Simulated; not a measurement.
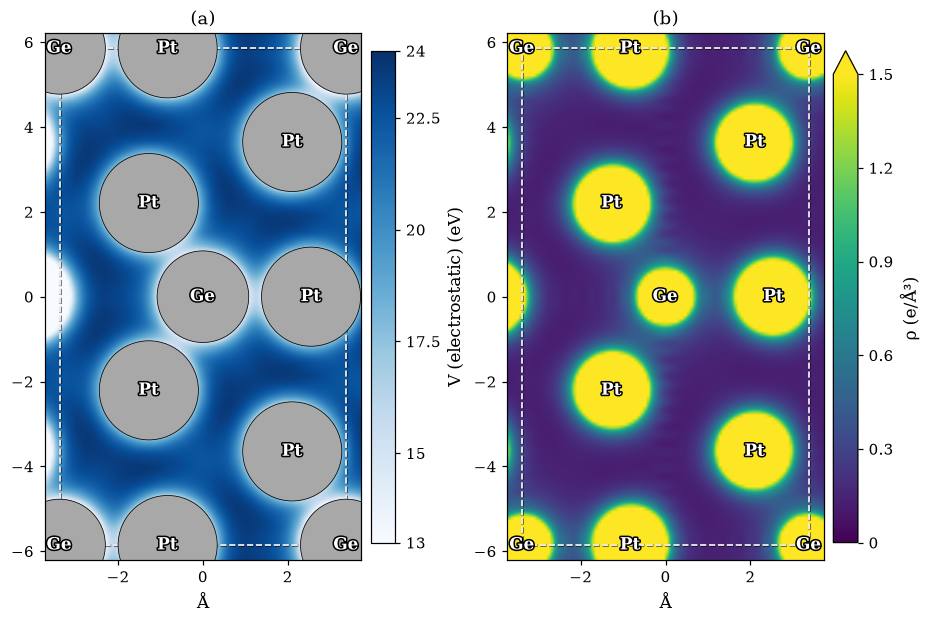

Figure 1: GePt₂. (a) electrostatic potential energy of an electron; (b) valence electron density on the (010) plane of the calculation cell. Grey discs cover the atomic cores in the potential map.

Space group P-62m; a structure from a database of computed crystals, not necessarily the ambient phase.

Computed with DFT PBEsol, scalar-relativistic, plane waves, PAW.

Core electrons are frozen (PAW), and the valence fields are smoothed inside the atomic spheres.

Question: Interpret the plot.

Answer: The section cuts through Ge and Pt sites. Ge–Pt (2.55 Å): the density is about 0.48 e/Å³ at the midpoint. Between the atoms the lowest density in this plane is 0.11 e/Å³. Outside the cores the potential energy rises away from the atoms and is highest about 1.9 Å from the nearest atoms; its zero is arbitrary.
